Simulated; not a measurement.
# Ga2SeS (model structure) sheet: optical absorption, part 2 of 2

Aim: how much light one layer of Ga2SeS (model structure) absorbs, and at which energies. The structure is a model built here, which may or may not match a known phase.

DFT, PBE, plane-wave PAW, default files, scalar-relativistic, independent-particle optical response without local fields.

So far: Starting point; Relaxation.

## Step 3: Ground state and bands

First the ground state: is it a metal or has it a gap?

This step: DFT, PBE, plane-wave PAW, default files, scalar-relativistic, ground state.

Contents of input.yaml:

```yaml
crystal:
  lattice:
    - [3.7339274017, -5.8e-09, 0.0]
    - [1.8669637059, 3.2336759828, 0.0]
    - [0.0, 0.0, 33.2064221917]
  atoms:
    - { symbol: Se, position: [0.0, 0.0, 0.3817863177] }
    - { symbol: Ga, position: [0.6666666667, 0.6666666667, 0.34547966] }
    - { symbol: Ga, position: [0.6666666667, 0.6666666667, 0.2713048544] }
    - { symbol: S, position: [0.3333333333, 0.3333333333, 0.2401893205] }
  periodic: [true, true, false]
kpoints:
  mp_grid: { grid: [8, 8, 1] }
  band_path:
    path:
      - [0.0, 0.0, 0.0]
      - [0.0, -0.5, 0.0]
      - [0.33333333, -0.33333333, 0.0]
      - [0.0, 0.0, 0.0]
    npoints: 20
scf:
  occupations: { method: fermi_dirac, width: 0.05 }
  n_extra_bands: 8
hamiltonian:
  xc: pbe
  pseudopotentials: { kind: paw }
output:
  forces: true
  stress: true
  populations: true
  write_bands: true
```

On the command line:

```bash
> dft run input.yaml --threads 4 --pin off --max-ram 8192MiB --backend cpu --events-out ev --progress --plain --runs-dir out
```

Numbers of over 12 decimals in the logs are rounded to 6 here.

Log:

```text
[...]
Crystal: 4 atoms, lattice volume = 400.945 Å³
Basis set: ecut = 420 eV, 7899 PW (Γ), exchange–correlation on 50×50×450 points (8 copies of the dense FFT grid, shifted against one another)
Bands: 32, of which v1, the nominal top of the filled ones, is band 24 counted from 1 (23 counted from 0)
Symmetry: 6 space group operations
[...]
k-points: 10 of 64 (time reversal used)
[...]
SCF iter   1: F=—  HF=-13939.624483 eV  |F-HF|=—  |Δ(HF+E_count)|=         —  Δρ=1.04e-3  dr2=2.29e-2  ethr=1.77e-3  ⟨swp⟩=9.7  Hψ=1897  notcnv=0  defer=8
[...]
SCF iter   8: F=-13939.621817 eV  HF=-13939.621817 eV  |F-HF|=7.09e-8  |Δ(HF+E_count)|=   6.09e-7  Δρ=2.25e-6  dr2=1.74e-8  ethr=2.08e-10  ⟨swp⟩=17.7  Hψ=2162  notcnv=0
SCF 1 converged in 8 iterations: F = -13939.621817 eV  dr2 = 1.74e-8
[...]
NSCF: frozen V_eff on 61 k-points
SCF converged after 8 iterations
Free energy (F): -13939.621817 eV
[...]
Internal energy: -13939.621817 eV  (E = F + TS)
E sigma→0 (E₀):  -13939.621817 eV
Fermi energy:    -4.980082 eV
[...]
--- Forces (eV/Å), atoms counted from 1 ---
  atom   1  Se     0.00000000     0.00000000     0.00604214
  atom   2  Ga     0.00000000    -0.00000000    -0.00488988
  atom   3  Ga     0.00000000     0.00000000    -0.00245332
  atom   4  S     -0.00000000    -0.00000000     0.00128524
  max |Σ_I F_I| component: 1.58e-5 eV/Å
--- 2D stress c σ (N/m, compression-positive) ---
        0.024294      -0.000000       0.000000
       -0.000000       0.024294       0.000000
        0.000000       0.000000       0.000000
  P = ½ c Tr σ = 0.0243 N/m
--- Band table (eV; the first three rows and the last of 10) ---
  k-point 0: bands = [... 20 lower, -7.1919, -6.2953, -6.2953, -6.0798, -4.0937, -2.8294, -1.0961 (-1.0961°), -1.0961 (-1.0961°), ... 4 higher]
  k-point 1: bands = [... 20 lower, -7.3904, -7.3485, -6.5368, -5.9797, -3.3552, -2.1087, -1.6474 (-1.6474°), -0.8359 (-0.8359°), ... 4 higher]
  k-point 2: bands = [... 20 lower, -8.2018, -7.8074, -7.0253, -6.1184, -3.2331, -2.4809, -1.7674, -0.4828 (-0.4828°), ... 4 higher]
  k-point 9: bands = [... 20 lower, -9.3801, -7.9995, -7.8477, -7.2056, -2.8345, -2.4073, -2.2784, 0.1070, ... 4 higher]
  ° read free of the cell's end (the report's vacuum.weakly_bound_levels)
--- Löwdin populations: 4 sites ---
  site symbol       q [e]
     0     Se     16.0327
     1     Ga     12.9100
     2     Ga     12.8019
     3      S      6.1190
  spilling = 0.002842 (of n_electrons = 48.000000)
```

The job ended after 9 s (4 threads of Intel Xeon Platinum 8559C (Emerald Rapids), shared host; peak memory 1 GiB).

In the SCF lines HF is the Harris–Foulkes energy and dr2 the Hartree energy of the density residual, in eV; the loop may stop once dr2 is under the threshold and the program's other checks hold. Hψ counts applications of the Hamiltonian.

Numbers from this step:

| Quantity | Value |
| --- | --- |
| free energy | -13939.6218 eV |
| Fermi energy | -4.980 eV |
| gap by band count | 1.886 eV |
| electrons | 48 |
| symmetry operations | 6 |
| gap on the k-mesh | 1.886 eV |
| gap on the path | 1.879 eV |
| least direct gap on the path | 1.986 eV |

There is a gap, 1.88 eV on the path, so no carriers' term is needed. The cell is left with forces up to 0.01 eV/Å after its relaxation.

Electronic bands along the path, in eV, zero at the Fermi level; v1 is the highest filled band, c1 the lowest empty one:

```csv
point,v4,v3,v2,v1,c1,c2,c3,c4
Γ,-2.21,-1.31,-1.31,-1.10,0.89,2.15,3.88,3.88
M,-3.42,-3.32,-2.60,-1.93,1.33,1.76,2.28,4.52
K,-4.60,-2.88,-2.73,-2.46,2.35,2.47,2.53,5.62
Γ,-2.21,-1.31,-1.31,-1.10,0.89,2.15,3.88,3.88
```

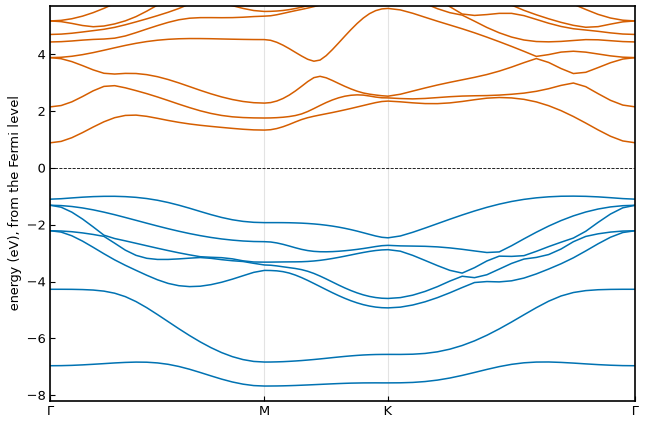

Electronic bands along the path; lines of filled and empty bands in two colours.

## Step 4: Spectrum

The spectrum is a sum over vertical transitions between filled and empty bands at the fixed density, so many empty bands are needed.

This step: DFT, PBE, plane-wave PAW, default files, scalar-relativistic, independent-particle optical response without local fields.

input.yaml, the sections that differ from step 3:

```yaml
kpoints:
  mp_grid: { grid: [8, 8, 1] }
scf:
  occupations: { method: fixed }
output:
  optics:
    e_range: [0, 20]
    de: 0.05
    sigma: 0.15
    nscf_kmesh: { grid: [15, 15, 1] }
    bands: { spectra_wanted_up_to: 20 }
# crystal, hamiltonian: as in step 3
```

Log:

```text
[...]
Crystal: 4 atoms, lattice volume = 400.945 Å³
Basis set: ecut = 420 eV, 7899 PW (Γ)
Bands: 29, of which v1, the nominal top of the filled ones, is band 24 counted from 1 (23 counted from 0)
Symmetry: 6 space group operations
[...]
k-points: 10 of 64 (time reversal used)
[...]
SCF iter   1: F=—  HF=-13939.625952 eV  |F-HF|=—  |Δ(HF+E_count)|=         —  Δρ=9.36e-4  dr2=2.28e-2  ethr=1.77e-3  ⟨swp⟩=6.6  Hψ=1264  notcnv=0  defer=29
[...]
SCF iter  13: F=-13939.621813 eV  HF=-13939.621813 eV  |F-HF|=1.58e-10  |Δ(HF+E_count)|=  5.28e-11  Δρ=2.27e-8  dr2=7.84e-12  ethr=1.00e-12  ⟨swp⟩=17.3  Hψ=1459  notcnv=0
SCF 1 converged in 13 iterations: F = -13939.621813 eV  dr2 = 7.84e-12
[...]
output.optics: what the bands over the 137 summed would add to eps1, eps2 and the energy-loss function is held between a lower and an upper bound (5 Lanczos steps). eps1, eps2 and their loss function (loss_summed_bands) are given on every row as the summed bands alone make them. Along an axis, on a row where the two bounds hold the loss function to about 1 % of the greater of itself and 0.5 % of |1/eps|, its cell (loss_completed) is given, with the completed eps1 and eps2 that it is formed of (a cell that is left empty reads nan in the table and null in the record). The two bounds hold it so along every axis on all 401 rows up to 20.000 eV. [rest of the remark cut]
SCF converged after 13 iterations
Free energy (F): -13939.621813 eV
[...]
Internal energy: -13939.621813 eV  (E = F + TS)
E sigma→0 (E₀):  -13939.621813 eV
Fermi energy:    -5.979711 eV
[...]
--- Band table (eV; the first three rows and the last of 10) ---
  k-point 0: bands = [... 20 lower, -7.1919, -6.2953, -6.2953, -6.0798, -4.0937, -2.8294, -1.0962, -1.0962, ... 1 higher]
  k-point 1: bands = [... 20 lower, -7.3904, -7.3485, -6.5368, -5.9797, -3.3552, -2.1087, -1.6473 (-1.6473°), -0.8360, ... 1 higher]
  k-point 2: bands = [... 20 lower, -8.2019, -7.8074, -7.0254, -6.1184, -3.2332, -2.4809, -1.7674, -0.4828, ... 1 higher]
  k-point 9: bands = [... 20 lower, -9.3802, -7.9996, -7.8477, -7.2056, -2.8346, -2.4074, -2.2785, 0.1070, ... 1 higher]
  ° read free of the cell's end (the report's vacuum.weakly_bound_levels)
```

Wall time 89 s (4 threads); peak memory 1.8 GiB; 5.5 min of CPU time.

Numbers from this step:

* static polarisability along x: 4.442 Å
* onset (0.5 % absorbance, or the direct gap if higher): 2.186 eV
* strongest absorbance peak: 5.039 eV
* peak absorbance: 30.37 %
* least direct gap on the mesh: 1.986 eV
* bands summed: 137
* spectra valid up to: 27.73 eV
* program's estimate of the k-sum error in Im epsilon: 0.09 %
* electrons in the f-sum: 19.90

The absorbance of the free sheet, E ∥ x or y by photon energy; read off at these points:

```csv
photon energy (eV),"absorbance of the free sheet, E ∥ x or y (%)"
1.0,0
2.0,0.0314
3.0,3.27
4.0,15.7
5.0,30.2
6.0,20.7
7.0,10.9
8.0,7.78
9.0,8.90
9.4,10.2
10.0,8.15
11.0,5.28
12.0,3.53
13.0,2.66
14.0,2.54
15.0,2.61
16.0,2.17
17.0,2.30
18.0,2.13
19.0,1.69
20.0,1.66
```

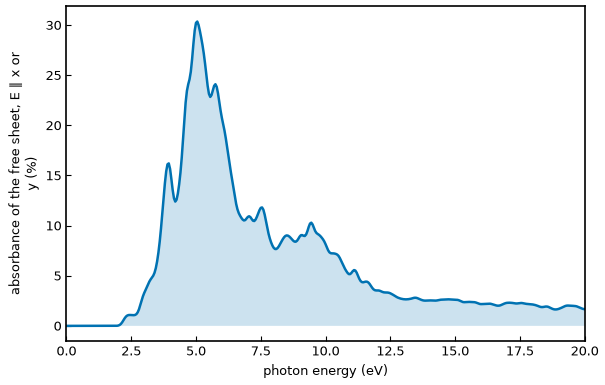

Absorbance of the free sheet, E ∥ x or y against photon energy.

The Im polarisability per area, E ∥ x or y has structure finer than the step of the table below, so its rows give means over 1 eV, whole bins alone (the curve runs from 0 to 20 eV). Peaks (eV: height): 3.9: 7.87, 5.0: 14.3.

The Im polarisability per area, E ∥ x or y by photon energy; means over each step:

```csv
photon energy (eV),"Im polarisability per area, E ∥ x or y (Å)"
1,0
2,0.227
3,1.67
4,6.10
5,11.7
6,6.84
7,2.80
8,1.98
9,1.75
10,1.42
11,0.822
12,0.504
13,0.350
14,0.297
15,0.274
16,0.227
17,0.207
18,0.187
19,0.155
```

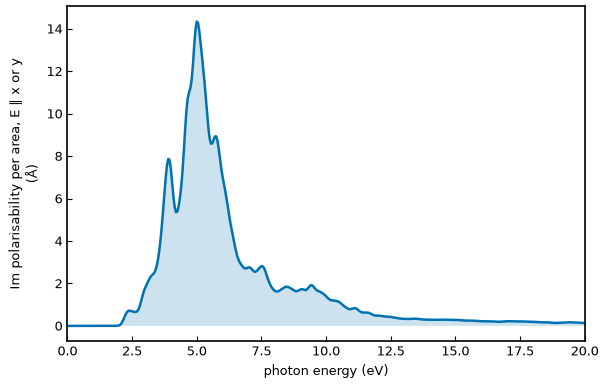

Im polarisability per area, E ∥ x or y against photon energy.

Table of Re polarisability per area, E ∥ x or y by photon energy:

```csv
photon energy (eV),"Re polarisability per area, E ∥ x or y (Å)"
0,4.44
1,4.66
2,5.70
3,7.55
4,5.70
5,2.85
6,-4.55
7,-2.69
8,-2.25
9,-1.51
10,-1.90
11,-1.54
12,-1.29
13,-1.02
14,-0.822
15,-0.712
16,-0.621
17,-0.525
18,-0.498
19,-0.417
20,-0.391
```

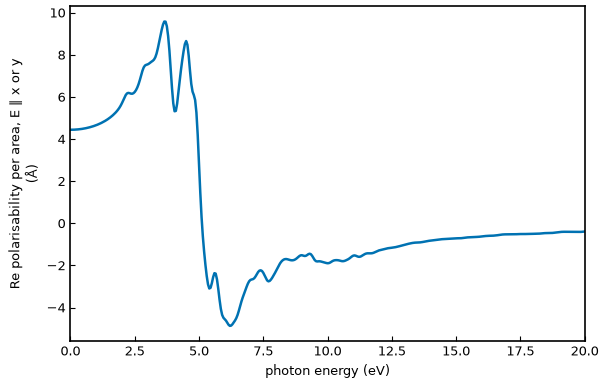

Re polarisability per area, E ∥ x or y against photon energy.

## Step 5: Static response with local fields

A static field by perturbation theory: the induced potential is included, and the Born charges come with it.

This step: DFT, PBE, plane-wave PAW, default files, scalar-relativistic, static field response by perturbation theory with local fields.

input.yaml, as its differences from that of step 4:

```diff
@@ -18,8 +18,2 @@
   pseudopotentials: { kind: paw }
-output:
-  optics:
-    e_range: [0, 20]
-    de: 0.05
-    sigma: 0.15
-    nscf_kmesh: { grid: [15, 15, 1] }
-    bands: { spectra_wanted_up_to: 20 }
+dielectric: {}
```

Log:

```text
[...]
Crystal: 4 atoms, lattice volume = 400.945 Å³
Basis set: ecut = 420 eV, 7899 PW (Γ), exchange–correlation on 50×50×450 points (8 copies of the dense FFT grid, shifted against one another)
Bands: 29, of which v1, the nominal top of the filled ones, is band 24 counted from 1 (23 counted from 0)
Symmetry: 6 space group operations
k-points: 21 of 64 (irreducible under 2 space group operations, time reversal used)
[...]
SCF iter   1: F=—  HF=-13939.625654 eV  |F-HF|=—  |Δ(HF+E_count)|=         —  Δρ=9.33e-4  dr2=2.27e-2  ethr=1.77e-3  ⟨swp⟩=6.7  Hψ=2672  notcnv=0  defer=62
[...]
SCF iter  11: F=-13939.621817 eV  HF=-13939.621817 eV  |F-HF|=1.58e-9  |Δ(HF+E_count)|=  9.39e-10  Δρ=9.30e-8  dr2=7.98e-11  ethr=1.00e-12  ⟨swp⟩=19.4  Hψ=3315  notcnv=0
SCF 1 converged in 11 iterations: F = -13939.621817 eV  dr2 = 7.98e-11
[...]
DFPT response loops at Γ: preconditioner auto → none (the input reference at scf.mixing.eps_inf says where Resta's filter doesn't serve); β = 0.50; Broyden in place of MSR1
── the response to a field inside a basis, on 10×10×1 k-points: an SCF that follows is theirs, and a resumed run solves both again ──
Bands: 25, of which v1, the nominal top of the filled ones, is band 24 counted from 1 (23 counted from 0)
k-points: 30 of 100 (irreducible under 2 space group operations, time reversal used)
[...]
Eigensolver: Dense (30 Hₖ)
SCF iter   1: F=—  HF=-13939.608268 eV  |F-HF|=—  |Δ(HF+E_count)|=         —  Δρ=1.06e-4  dr2=1.91e-5  ethr=1.00e-1
[...]
SCF iter   5: F=-13939.608275 eV  HF=-13939.608275 eV  |F-HF|=8.36e-9  |Δ(HF+E_count)|=   1.08e-7  Δρ=2.11e-6  dr2=1.52e-8  ethr=2.21e-9
SCF 1 converged in 5 iterations: F = -13939.608275 eV  dr2 = 1.52e-8
[...]
SCF converged after 11 iterations
Free energy (F): -13939.621817 eV
[...]
Internal energy: -13939.621817 eV  (E = F + TS)
E sigma→0 (E₀):  -13939.621817 eV
Fermi energy:    -5.979822 eV
[...]
--- Band table (eV; the first three rows and the last of 21) ---
  k-point 0: bands = [... 20 lower, -7.1920, -6.2954, -6.2954, -6.0799, -4.0939, -2.8295, -1.0963, -1.0963, ... 1 higher]
  k-point 1: bands = [... 20 lower, -7.3905, -7.3486, -6.5369, -5.9798, -3.3554, -2.1088, -1.6475 (-1.6475°), -0.8361, ... 1 higher]
  k-point 2: bands = [... 20 lower, -8.2020, -7.8075, -7.0255, -6.1185, -3.2333, -2.4810, -1.7675, -0.4829, ... 1 higher]
  k-point 20: bands = [... 20 lower, -8.9654, -8.5865, -7.7967, -6.7872, -2.6899, -2.4725, -1.9662, 0.0530, ... 1 higher]
  ° read free of the cell's end (the report's vacuum.weakly_bound_levels)
--- Dielectric response (ions clamped): 3 representative field directions + reference, inside a basis on a mesh of 100 k-points (Σ response iterations 21) ---
  ε∞ (high-frequency dielectric tensor):
        2.548407     0.000000     0.000000
        0.000000     2.548407    -0.000000
        0.000000    -0.000000     1.197080
  α∞ (the layer's polarisability for a field applied outside it; Å, Gaussian; ε∞ is over the cell's 33.206 Å):
        4.091639     0.000000     0.000000
        0.000000     4.091639    -0.000000
        0.000000    -0.000000     0.520781
  Born effective charges Z* (e; rows j = field, columns β = displacement):
    site 0:
        -2.24906    0.00000   -0.00000
        -0.00000   -2.24906    0.00000
        -0.00000    0.00000   -0.15160
    site 1:
         2.28297    0.00000    0.00000
        -0.00000    2.28297   -0.00000
         0.00000   -0.00000    0.14414
    site 2:
         2.42715   -0.00000    0.00000
        -0.00000    2.42715   -0.00000
         0.00000   -0.00000    0.19281
    site 3:
        -2.46106   -0.00000   -0.00000
         0.00000   -2.46106    0.00000
        -0.00000    0.00000   -0.18535
  Z* charge neutrality: 8.468e-3 e pre-enforcement
  solved inside a basis spanned on kpoints, on 10×10×1 k-points, its susceptibility summed on 12×12×1: ε∞ is read to err by 9.5e-3, Z* by 2.1e-2 e (field_mesh: kpoints solves on kpoints); Z* is corrected for what the basis lacks
```

The job ended after 52 s (4 threads; peak memory 1.8 GiB; 3.1 min of CPU time).

This step gave:

```
static polarisability along x : 4.092 Å
```

Polarisability per area with local fields (Å):

```
4.09 0.00 0.00
0.00 4.09 0.00
0.00 0.00 0.52
```

Diagonal elements. Born, by row:

```csv
atom,Z*xx (e),Z*yy (e),Z*zz (e)
Se1,-2.249,-2.249,-0.152
Ga2,2.283,2.283,0.144
Ga3,2.427,2.427,0.193
S4,-2.461,-2.461,-0.185
```

The principal values of the polarisability per area with local fields are 0.52, 4.09 and 4.09 Å.

## Step 6: Results

| Property | Result |
| --- | --- |
| gap on the path | 1.88 eV |
| least direct gap on the path | 1.99 eV |
| static polarisability along x | 4.44 Å |
| onset (0.5 % absorbance, or the direct gap if higher) | 2.19 eV |
| strongest absorbance peak | 5.04 eV |
| peak absorbance | 30.4 % |
| static polarisability along x (static response with local fields) | 4.09 Å |

At this level (PBE, independent particles) the Ga2SeS sheet has a static in-plane polarisability of 4.44 Å (4.09 Å with local fields) and absorbs 0.8 % of green light at normal incidence. The gap is indirect (1.88 eV), so absorption without phonons can begin only at the direct gap of 1.99 eV. In the base run the highest peak of the absorbance is 30.4 % of normally incident light, at 5.04 eV (E ∥ x, up to 20 eV). With local fields and the functional's kernel the static response is 4.09 against 4.44 for independent particles (-8 %). In the base spectrum excitons and phonon-assisted transitions are missing, and so are local fields; PBE gaps are as a rule too small, which pulls the onset down and the polarisability up. In the base run ε includes the program's bounded estimate of what the bands above those summed add. In the base run the cell is 33.2 Å high, and the in-plane polarisability is (ε − 1) times that height over 4π; a run in another cell uses its own height.

[Logs are printed without paths, hosts, clocks, repeated set-up lines and the standing remarks that a program may print on its own settings, such as how far it seeks lower states.]

[Hosts, paths, dates, database ids (printed as entryN), source tags and the programs' standing remarks are cut or masked in the printed files.]
